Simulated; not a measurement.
# FeGe: which moments are parallel?

FeGe in the hexagonal space group P6/mmm. Collinear spins, PBEsol. Red arrows stand for moments up, blue ones for moments down; the arrows' direction in space is only a way to draw them. Other atoms are drawn small. Thin lines mark a cell that repeats in the calculation.

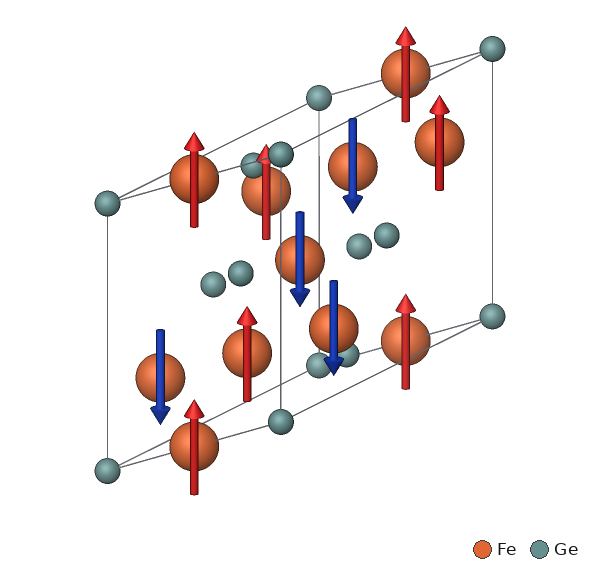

The Fe atoms carry 1.44 to 1.70 μB each, as the program attributes them to the atoms. Counted once each, as many moments point up as down, so the order is antiferromagnetic; the picture shows some atoms more than once. One run doesn't tell whether another order has a lower energy.

Run time: 2.7 min on 8 threads of Arm Neoverse V1, shared host (SCF, PBEsol, spin-polarised, FeGe, 12 atoms, k-mesh 11×11×11, cutoff 420 eV).
